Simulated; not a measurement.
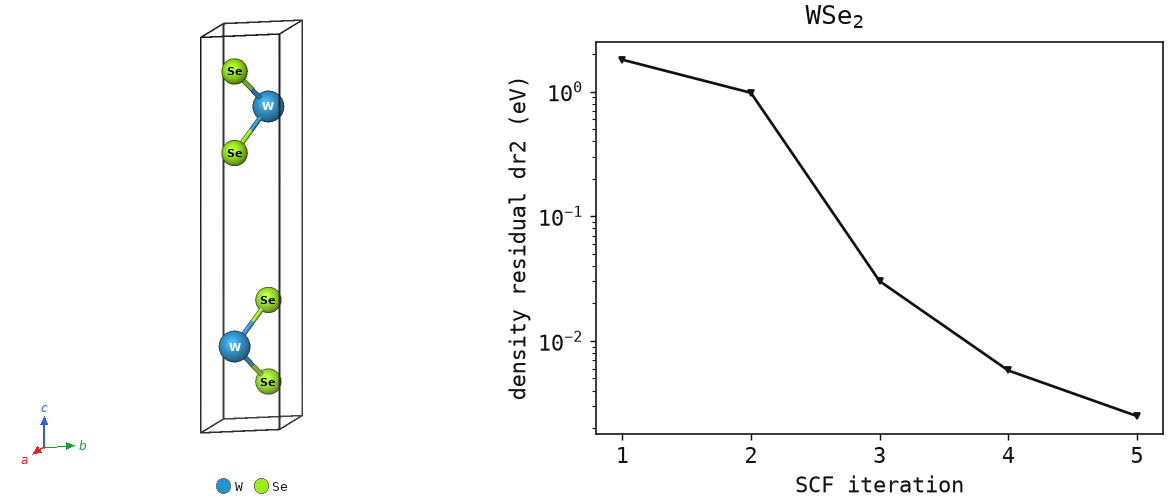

Beside the plot: the structure in its conventional cell.

The plot shows the SCF iterations of a calculation: density residual dr2.

WSe$_{2}$ (6 atoms in the cell), run with an electronic-structure code.

```
crystal:
  lattice:
    - [-3.2711504052, 0.0, 0.0]
    - [-1.6355752026, -2.8328993505, 0.0]
    - [0.0, 0.0, 16.2206689562]
  atoms:
    - { symbol: W, position: [0.3333333333, 0.3333333333, 0.6112880883] }
    - { symbol: W, position: [0.6666666667, 0.6666666667, 0.2037626961] }
    - { symbol: Se, position: [0.3333333333, 0.3333333333, 0.1005660037] }
    - { symbol: Se, position: [0.6666666667, 0.6666666667, 0.5080913959] }
    - { symbol: Se, position: [0.3333333333, 0.3333333333, 0.3069593885] }
    - { symbol: Se, position: [0.6666666667, 0.6666666667, 0.7144847807] }
kpoints:
  mp_grid: { grid: [9, 9, 2] }
hamiltonian:
  xc: r2scan
  pseudopotentials: { kind: paw_fr }
  dispersion: d3bj
scf:
  occupations: { method: gaussian, width: 0.05 }
output:
  forces: true
  eigenvalues: true
  stress: true
magnetization:
  noncollinear: true
  spin_orbit: true
```

Run as:
```bash
dft run input.yaml --threads 2 --pin off --max-ram 5120MiB --backend cpu --events-out ev --progress --plain --runs-dir out
```

Was self-consistency reached?

It did not finish: the time limit cut it off after 5 iterations. The residual is still falling at the last step (down to 2.5 × 10⁻³).

Run time: the run behind this (6 atoms in its input) was stopped at its time limit after 48 s of wall time on 2 threads of AMD EPYC 7R43 (Zen 3), with a peak memory of 1.7 GiB. The host was shared, so the time is rough. The program was a development build.
